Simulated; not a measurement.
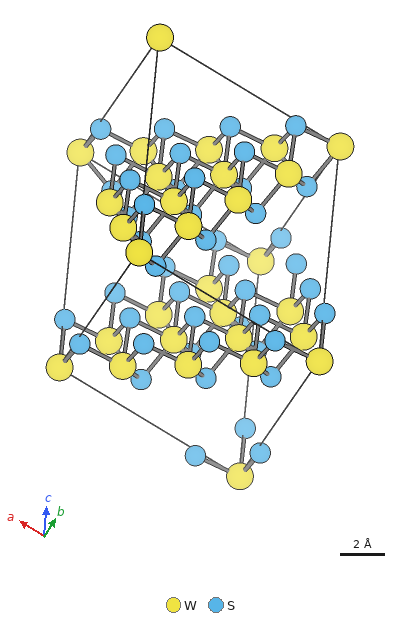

The input geometry (ball-and-stick view of the cell of the calculation, seen at an oblique angle). An atom can appear more than once, as a periodic image. Near neighbours in the periodic cell (some may lie outside the picture): W has 6 S at 2.38 to 2.43 Å; S has 3 W at 2.41 to 2.43 Å; S has 2 W at 2.38 Å.

W₁₅S₃₂: single-point calculation (part 1 of 3)

The run: single-point calculation of W₁₅S₃₂ (defect cell, 47 atoms in the cell). Method and program: DFT, revPBE, plane waves, PAW, spin-polarised.

The structure derives from a Materials Project entry.

## The input
```yaml
crystal:
  lattice:
    - [0.0, 7.3617871071, -7.4744493696]
    - [6.375494652, -3.6808935536, -7.4744493696]
    - [-6.375494652, -3.6808935536, -7.4744493696]
  atoms:
    - { symbol: W, position: [0.2516199117, 1.0018552252, 0.744488646] }
    - { symbol: W, position: [0.4991258167, 0.7491258167, 0.7497359555] }
    - { symbol: W, position: [0.994488646, 0.5016199117, 0.5018552252] }
    - { symbol: W, position: [0.7518552252, 0.5016199117, 0.744488646] }
    - { symbol: W, position: [0.2516199117, 0.244488646, 0.5018552252] }
    - { symbol: W, position: [0.5009392198, 0.9985353962, 0.4985353962] }
    - { symbol: W, position: [0.9997359555, 0.7491258167, 0.2491258167] }
    - { symbol: W, position: [0.7485353962, 0.7509392198, 0.4985353962] }
    - { symbol: W, position: [0.2487519784, 0.4987519784, 0.2504343818] }
    - { symbol: W, position: [0.4991258167, 0.2497359555, 0.2491258167] }
    - { symbol: W, position: [0.994488646, 1.0018552252, 1.0016199117] }
    - { symbol: W, position: [0.7485353962, 0.9985353962, 0.2509392198] }
    - { symbol: W, position: [0.2487519784, 0.7504343818, 0.9987519784] }
    - { symbol: W, position: [0.5004343818, 0.4987519784, 0.9987519784] }
    - { symbol: W, position: [0.7518552252, 0.244488646, 1.0016199117] }
    - { symbol: S, position: [0.5953922466, 0.8453922466, 0.3453922466] }
    - { symbol: S, position: [0.844936666, 0.5981759485, 0.3446356248] }
    - { symbol: S, position: [0.095067106, 0.345067106, 0.3500949999] }
    - { symbol: S, position: [0.5946356248, 0.094936666, 0.0981759485] }
    - { symbol: S, position: [0.3481759485, 0.094936666, 0.3446356248] }
    - { symbol: S, position: [0.844936666, 0.8446356248, 0.0981759485] }
    - { symbol: S, position: [0.0961611529, 0.5957395413, 0.0957395413] }
    - { symbol: S, position: [0.6000949999, 0.345067106, 0.845067106] }
    - { symbol: S, position: [0.3457395413, 0.3461611529, 0.0957395413] }
    - { symbol: S, position: [0.842595344, 0.092595344, 0.8519442137], spin: 0.333 }
    - { symbol: S, position: [0.095067106, 0.8500949999, 0.845067106] }
    - { symbol: S, position: [0.5946356248, 0.5981759485, 0.594936666] }
    - { symbol: S, position: [0.3457395413, 0.5957395413, 0.8461611529] }
    - { symbol: S, position: [0.842595344, 0.3519442137, 0.592595344], spin: 0.333 }
    - { symbol: S, position: [0.1019442137, 0.092595344, 0.592595344], spin: 0.333 }
    - { symbol: S, position: [0.3481759485, 0.8446356248, 0.594936666] }
    - { symbol: S, position: [0.7366208192, 0.9866208192, 0.4866208192] }
    - { symbol: S, position: [0.9850760616, 0.7383244962, 0.4848143613] }
    - { symbol: S, position: [0.2335464232, 0.4835464232, 0.4885916693] }
    - { symbol: S, position: [0.7348143613, 0.2350760616, 0.2383244962] }
    - { symbol: S, position: [0.4883244962, 0.2350760616, 0.4848143613] }
    - { symbol: S, position: [0.9850760616, 0.9848143613, 0.2383244962] }
    - { symbol: S, position: [0.2363504946, 0.7359484956, 0.2359484956] }
    - { symbol: S, position: [0.7385916693, 0.4835464232, 0.9835464232] }
    - { symbol: S, position: [0.4859484956, 0.4863504946, 0.2359484956] }
    - { symbol: S, position: [0.9831423918, 0.2331423918, 0.9924534265], spin: 0.333 }
    - { symbol: S, position: [0.2335464232, 0.9885916693, 0.9835464232] }
    - { symbol: S, position: [0.7348143613, 0.7383244962, 0.7350760616] }
    - { symbol: S, position: [0.4859484956, 0.7359484956, 0.9863504946] }
    - { symbol: S, position: [0.9831423918, 0.4924534265, 0.7331423918], spin: 0.333 }
    - { symbol: S, position: [0.2424534265, 0.2331423918, 0.7331423918], spin: 0.333 }
    - { symbol: S, position: [0.4883244962, 0.9848143613, 0.7350760616] }
  host:
    lattice:
      - [1.593873663, 0.9202233884, 7.4744493696]
      - [-1.593873663, 0.9202233884, 7.4744493696]
      - [0.0, -1.8404467768, 7.4744493696]
    atoms:
      - { symbol: W, position: [0.0006774491, 0.0006774491, 0.0006774491] }
      - { symbol: S, position: [0.4040742703, 0.4040742703, 0.4040742703] }
      - { symbol: S, position: [0.2639482806, 0.2639482806, 0.2639482806] }
basis:
  ecutwfc: "44.1 Ry"
  xc_grid: 2
kpoints:
  mp_grid: { grid: [2, 2, 2], shift: [0.0, 0.0, 0.0] }
hamiltonian:
  xc: revpbe
scf:
  occupations: { method: gaussian, width: 0.01 }
  mixing: { algorithm: broyden, beta: 0.3 }
output:
  forces: true
  eigenvalues: true
magnetization:
  spin_polarized: true
```

Run on 4 threads of Intel Xeon (Sapphire Rapids), 32 GiB of memory available, shared host.

Command:
```bash
dft run input.yaml --threads 4 --pin off --max-ram 10240MiB --backend cpu --events-out ev --progress --plain --runs-dir out
```

## The program's output
```
Engine: dft, x86_64-unknown-linux-gnu
Pseudopotentials: kind: paw
Pseudopotential: W, paw, valence charge 14, recommended cutoff 420 eV (normal), W.paw
Pseudopotential: S, paw, valence charge 6, recommended cutoff 420 eV (normal), S.paw
Functional definition: revPBE
  parameter kappa = 1.245
  parameter beta = 0.06672455060314922
  exchange = pbe_x(kappa = kappa, mu = beta*pi^2/3)
  correlation = pbe_c(beta = beta)
Crystal: 47 atoms, lattice volume = 1052.441 Å³
Basis set: ecut = 600.0110667240353 eV, 35051 PW (Γ), exchange–correlation on 180×180×180 points (8 copies of the dense FFT grid, shifted against one another)
Bands: 249, of which v1, the nominal top of the filled ones, is band 201 counted from 1 (200 counted from 0)
Symmetry: 6 space group operations
Space group: R3m (ITA 160), of the structure as read, at distance tolerance 1.0e-4 Å
Magnetic group: BNS 160.65 (UNI 1295), of the structure as read, at distance tolerance 1.0e-4 Å
k-points: 4 of 8
Non-local potential: W, projectors of the file, l = 0: 3, l = 1: 2, l = 2: 2, l = 3: 1
Non-local potential: S, projectors of the file, l = 0: 2, l = 1: 2, l = 2: 2
PAW form: soft (Blöchl's): semilocal exchange-correlation on the pseudo side does not see the compensation charge
PAW frozen core: W, regenerated for the run's functional, and the local potential with it (the file was generated under x = pbe(κ = 0.804, μ = 0.2195149727645171), c = pbe(β = 0.06672455060314922))
PAW frozen core: S, regenerated for the run's functional, and the local potential with it (the file was generated under x = pbe(κ = 0.804, μ = 0.2195149727645171), c = pbe(β = 0.06672455060314922))
PAW one-centre angular grid: W, 590 points (default); XC on 64 Gauss nodes
PAW one-centre angular grid: S, 110 points (default); XC on 64 Gauss nodes
Initial density: superposition of atomic densities (chi_scale 0.1, normalization cell)
Starting moments: Σ|m| = 1.998 μB on 6 of 47 sites
Initial wavefunctions: pseudopotential atomic-orbital guess
Functional: x = revpbe(κ = 1.245, μ = 0.2195149727645171), c = pbe(β = 0.06672455060314922)
SCF iter   1: F=—  HF=-184888.470984 eV  |F-HF|=—  |Δ(HF+E_count)|=         —  Δρ=2.19e-2 (↑2.12e-2 ↓2.19e-2)  dr2=2.16e1  dr2_m=9.70e-2  M=0.000 μB ∫|m|=0.276 μB  β_m=0.30  ethr=3.10e-3  ⟨swp⟩=7.2  Hψ=8290  notcnv=0  defer=168
Mixer restart at iter 1: flushing history
preconditioner: auto → Resta (q_TF=auto, 2.324 Å⁻¹)  ε∞=6.1  [insulator: Δε(μ)=0.104 eV  Ē_g=8.486 eV  σ=0.010 eV  W_gap=1.00  n_scr=214 (ndim 8)  ℏωp=19.2 eV  f_vac=0.164  D(μ)=0.00/eV (n_scr^D=0)  ε∞_Penn≈6.1]
spin=Collinear: Resta preconditioning applied to the charge; magnetization (m = ρ↑ − ρ↓) channel mixes plain (no charge-response kernel on spin).
SCF iter   2: F=—  HF=-184887.056487 eV  |F-HF|=—  |Δ(HF+E_count)|=    1.41e0  Δρ=1.47e-2 (↑1.40e-2 ↓1.47e-2)  dr2=9.44e0  dr2_m=5.04e-2  M=0.000 μB ∫|m|=0.225 μB  β_m=0.30  ethr=3.10e-3  ⟨swp⟩=2.2  Hψ=2585  notcnv=0  defer=331  κ⁻¹=1.0e0(r=1)
SCF iter   3: F=—  HF=-184886.872963 eV  |F-HF|=—  |Δ(HF+E_count)|=   1.84e-1  Δρ=7.04e-3 (↑6.59e-3 ↓7.04e-3)  dr2=2.75e0  dr2_m=1.13e-2  M=0.000 μB ∫|m|=0.143 μB  β_m=0.30  ethr=2.35e-3  ⟨swp⟩=2.6  Hψ=3051  notcnv=0  defer=331  κ⁻¹=4.7e-2(r=2)
SCF iter   4: F=—  HF=-184886.896936 eV  |F-HF|=—  |Δ(HF+E_count)|=   2.40e-2  Δρ=2.48e-3 (↑2.37e-3 ↓2.48e-3)  dr2=3.74e-1  dr2_m=4.02e-4  M=0.000 μB ∫|m|=0.048 μB  β_m=0.30  ethr=6.84e-4  ⟨swp⟩=2.5  Hψ=2983  notcnv=0  defer=328  κ⁻¹=2.0e-3(r=3)
SCF iter   5: F=—  HF=-184886.863135 eV  |F-HF|=—  |Δ(HF+E_count)|=   3.38e-2  Δρ=1.75e-3 (↑1.75e-3 ↓1.68e-3)  dr2=2.11e-1  dr2_m=2.34e-4  M=0.000 μB ∫|m|=0.017 μB  β_m=0.30  ethr=9.30e-5  ⟨swp⟩=3.0  Hψ=3295  notcnv=0  defer=330  κ⁻¹=9.3e-4(r=4)
SCF iter   6: F=—  HF=-184886.875399 eV  |F-HF|=—  |Δ(HF+E_count)|=   1.23e-2  Δρ=6.85e-4 (↑6.67e-4 ↓6.85e-4)  dr2=2.98e-2  dr2_m=4.81e-5  M=0.000 μB ∫|m|=0.010 μB  β_m=0.30  ethr=5.25e-5  ⟨swp⟩=2.5  Hψ=2806  notcnv=0  defer=330  κ⁻¹=1.9e-4(r=5)
SCF iter   7: F=—  HF=-184886.921973 eV  |F-HF|=—  |Δ(HF+E_count)|=   4.66e-2  Δρ=5.92e-4 (↑5.80e-4 ↓5.92e-4)  dr2=2.43e-2  dr2_m=3.12e-5  M=0.000 μB ∫|m|=0.006 μB  β_m=0.30  ethr=7.41e-6  ⟨swp⟩=2.9  Hψ=3054  notcnv=0  defer=330  κ⁻¹=3.7e-5(r=6)
SCF iter   8: F=—  HF=-184886.924570 eV  |F-HF|=—  |Δ(HF+E_count)|=   2.60e-3  Δρ=1.84e-4 (↑1.84e-4 ↓1.83e-4)  dr2=1.87e-3  dr2_m=2.37e-7  M=0.000 μB ∫|m|=0.001 μB  β_m=0.30  ethr=6.05e-6  ⟨swp⟩=3.0  Hψ=3122  notcnv=0  defer=336  κ⁻¹=1.4e-5(r=7)
SCF iter   9: F=—  HF=-184886.928120 eV  |F-HF|=—  |Δ(HF+E_count)|=   3.55e-3  Δρ=9.47e-5 (↑9.47e-5 ↓9.14e-5)  dr2=4.03e-4  dr2_m=2.20e-7  M=0.000 μB ∫|m|=0.001 μB  β_m=0.30  ethr=4.65e-7  ⟨swp⟩=2.4  Hψ=3124  notcnv=0  defer=336  κ⁻¹=5.3e-6(r=8)
SCF iter  10: F=—  HF=-184886.928562 eV  |F-HF|=—  |Δ(HF+E_count)|=   4.42e-4  Δρ=6.63e-5 (↑6.63e-5 ↓6.49e-5)  dr2=2.61e-4  dr2_m=1.20e-7  M=0.000 μB ∫|m|=0.001 μB  β_m=0.30  ethr=1.00e-7  ⟨swp⟩=2.0  Hψ=2858  notcnv=0  defer=336  κ⁻¹=3.6e-6(r=8)
SCF iter  11: F=—  HF=-184886.928790 eV  |F-HF|=—  |Δ(HF+E_count)|=   2.27e-4  Δρ=1.93e-5 (↑1.93e-5 ↓1.91e-5)  dr2=1.81e-5  dr2_m=9.52e-9  M=0.000 μB ∫|m|=0.000 μB  β_m=0.30  ethr=6.49e-8  ⟨swp⟩=2.0  Hψ=2940  notcnv=0  defer=336  κ⁻¹=1.8e-6(r=8)
SCF iter  12: F=—  HF=-184886.928821 eV  |F-HF|=—  |Δ(HF+E_count)|=   3.14e-5  Δρ=1.20e-5 (↑1.20e-5 ↓1.19e-5)  dr2=5.91e-6  dr2_m=7.31e-9  M=0.000 μB ∫|m|=0.000 μB  β_m=0.30  ethr=4.50e-9  ⟨swp⟩=2.2  Hψ=3118  notcnv=0  defer=336  κ⁻¹=2.4e-6(r=8)
SCF iter  13: F=—  HF=-184886.928835 eV  |F-HF|=—  |Δ(HF+E_count)|=   1.44e-5  Δρ=5.78e-6 (↑5.78e-6 ↓5.66e-6)  dr2=1.04e-6  dr2_m=2.54e-9  M=0.000 μB ∫|m|=0.000 μB  β_m=0.30  ethr=1.47e-9  ⟨swp⟩=2.2  Hψ=3122  notcnv=0  defer=336  κ⁻¹=6.5e-7(r=8)
SCF iter  14: F=—  HF=-184886.928838 eV  |F-HF|=—  |Δ(HF+E_count)|=   2.31e-6  Δρ=2.79e-6 (↑2.79e-6 ↓2.77e-6)  dr2=2.66e-7  dr2_m=3.41e-10  M=0.000 μB ∫|m|=0.000 μB  β_m=0.30  ethr=2.60e-10  ⟨swp⟩=2.2  Hψ=3122  notcnv=0  defer=336  κ⁻¹=3.9e-6(r=8)
SCF iter  15: F=-184886.928838 eV  HF=-184886.928838 eV  |F-HF|=8.26e-8  |Δ(HF+E_count)|=   5.17e-7  Δρ=9.00e-7 (↑8.90e-7 ↓9.00e-7)  dr2=3.86e-8  dr2_m=1.23e-10  M=0.000 μB ∫|m|=0.000 μB  ethr=2.49e-11  ⟨swp⟩=11.0  Hψ=10255  notcnv=0
SCF 1 converged in 15 iterations: F = -184886.928838 eV  dr2 = 3.86e-8
  greatest PAW one-centre occupation: 0.999 electrons in one spin orbital (limit 2), on the W atom at site 10 (counted from 0), in its partial waves of l = 0
```

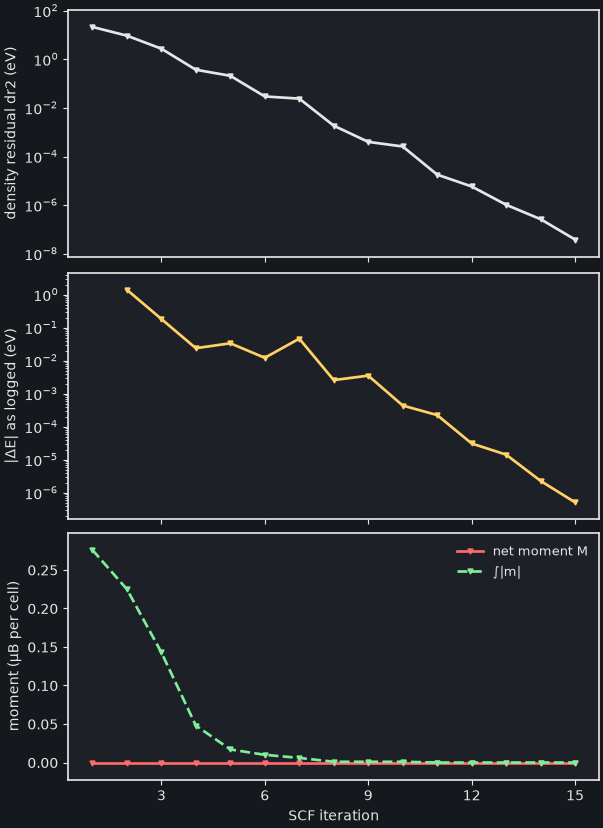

Convergence of the self-consistent field: density residual dr2, size of the energy change and magnetic moment against the SCF iteration. The residual falls at every step. The net moment stays at 0.0 μB per cell, and ∫|m| falls to zero.

```
WARN: the starting moments were not kept: the SCF closed with an absolute magnetisation of 2.9e-5 μB, where they sum to 1.998 μB in size (6 sites). That is at most 0.1 of that sum. Measured as dr2_m measures the in/out step, that magnetisation stands 1.2e-11 eV from none, at or under the dr2_threshold of 1.0e-7 eV: it is no larger than a step whose dr2_m would equal this threshold. The system may hold no moment; this SCF shows only that its start led to no more than that. To try another start: raise the starting moments (crystal.atoms[].spin, magnetization.per_species, magnetization.initial_magnetization, or on a non-collinear deck that types none of these the spinor_matrix: blocks that start its atoms; where the total moment is fixed, keep their sum and leave initial_magnetization as it is; typed ones take the place of any that the run laid by itself, positive ones on a crystal's lanthanoids without a Hubbard term where scf.initial_density.shell_occupations: [] is typed) or, if the notice of its spin-set hold's release reads "site moments contracting" or "site moments show no strong build", lengthen the hold (scf.mixing.spin_hold: { on: { confirm: 4 } }). Each may lead to a state that holds a moment. A second SCF, from the converged charge density, with the starting moments and any scf.initial_density.shell_occupations laid on it anew, would have followed, and was not run: the deck does not ask for one (magnetization.retry_lost_moments is false, the default). To let it run, set magnetization.retry_lost_moments: true and run the deck again, where that key's refused combinations let it; where memory then withholds it, that run's warning says so.
this state was not tested for a lower state beside it, because the mixer in use, unlike msr1, does not test its closes by its own steps (another_mixer; see scf.mixing.algorithm and scf.lower_state_search)
SCF converged after 15 iterations
Magnetization: 0.0000 μB (201.0000 up, 201.0000 down)
Absolute magnetization: 0.0000 μB (∫|ρ↑−ρ↓|, with the PAW one-centre terms)
Spin contamination: 0.0000 ħ² per cell (⟨S²⟩ above its minimum at these occupations)
Per-site moments (μB) at R_I (Å): [(6.599345863798617e-7, 0.979990722485436), (-1.6768111941385721e-7, 0.9945938488827061), (6.599345865045591e-7, 0.9799907224854356), (6.599345865056012e-7, 0.9799907224854356), (6.599345865150917e-7, 0.9799907224854353), (-2.2877213729329786e-7, 0.9959440759753796), (-1.6768111951424602e-7, 0.9945938488827071), (-2.287721371817597e-7, 0.9959440759753796), (-1.368993643832205e-7, 0.9998578003053165), (-1.6768111957525225e-7, 0.9945938488827061), (6.59934586476685e-7, 0.9799907224854364), (-2.287721373214119e-7, 0.9959440759753793), (-1.3689936431238147e-7, 0.9998578003053166), (-1.3689936439560778e-7, 0.9998578003053159), (6.599345864506389e-7, 0.9799907224854354), (1.1133357042844777e-7, 0.9959440759753793), (4.7654315795364635e-8, 0.9945938488827074), (-1.923005881116057e-7, 1.0010074155965802), (4.7654315660287735e-8, 0.9945938488827066), (4.765431566800031e-8, 0.9945938488827061), (4.765431570008242e-8, 0.9945938488827071), (1.5426699504615877e-7, 0.998049419427876), (-1.9230058806519884e-7, 1.0010074155965794), (1.542669951295872e-7, 0.9980494194278754), (8.013855783029482e-7, 0.9800596599797577), (-1.9230058826762462e-7, 1.0010074155965796), (4.76543158478933e-8, 0.9945938488827065), (1.542669950424527e-7, 0.998049419427876), (8.01385578521378e-7, 0.9800596599797575), (8.013855783513632e-7, 0.9800596599797577), (4.765431576947747e-8, 0.9945938488827061), (1.3644030742000952e-7, 0.9959828433874481), (2.3755954328854907e-8, 0.9946500098999855), (-1.0157563437484091e-7, 1.0011209992989618), (2.3755954358942268e-8, 0.9946500098999863), (2.3755954349441788e-8, 0.9946500098999861), (2.3755954151763452e-8, 0.9946500098999852), (1.5690876047276315e-7, 0.9978289434444088), (-1.0157563434974927e-7, 1.001120999298962), (1.5690876063999376e-7, 0.9978289434444099), (-1.3560235059193141e-6, 0.9799907224854354), (-1.0157563454849563e-7, 1.001120999298962), (2.3755954323581753e-8, 0.9946500098999865), (1.5690876045802507e-7, 0.9978289434444093), (-1.3560235059770549e-6, 0.9799907224854356), (-1.3560235059782007e-6, 0.9799907224854353), (2.3755954154135905e-8, 0.9946500098999865)]
Free energy (F): -184886.928838 eV
Harris-Foulkes:  -184886.928838 eV  (|F-HF|=8.26e-8)
Internal energy: -184886.928838 eV  (E = F + TS)
E sigma→0 (E₀):  -184886.928838 eV
Fermi energy:    7.872925 eV
--- Per-component energies (eV) ---
  E_band       = -4160.687991
  E_kinetic    = 10181.175333
  E_local      = -41953.042443  (includes V_loc(G=0)·N_el)
  E_nonlocal   = 897.381659
  E_hartree    = 17555.935971
  E_xc         = -7123.284923
  E_vxc        = -6380.996539  (∫ρ·V_xc dr)
  E_paw        = -147851.798347  (= ΣΔE_a)
  E_vpaw       = -2017.082456  (= ΣTr[D̂ρ^β])
  E_aug_tail   = -0.000304  (compensation charges beyond the density's cutoff)
  E_ewald      = -16592.227774
  E_core_change = -1.068011  (= ΣΔE_core)
  E_smearing   = -0.000000  (= −TS)
  E_closure    = -0.000000  (closes the sum)
  Σ components = -184886.928838   (vs F -184886.928838, Δ=0.00e0)
```

The run behind this (47 atoms in its input) took 99 s on 4 threads of Intel Xeon Platinum 8488C (Sapphire Rapids). The machine was shared with other jobs. The program was a development build.
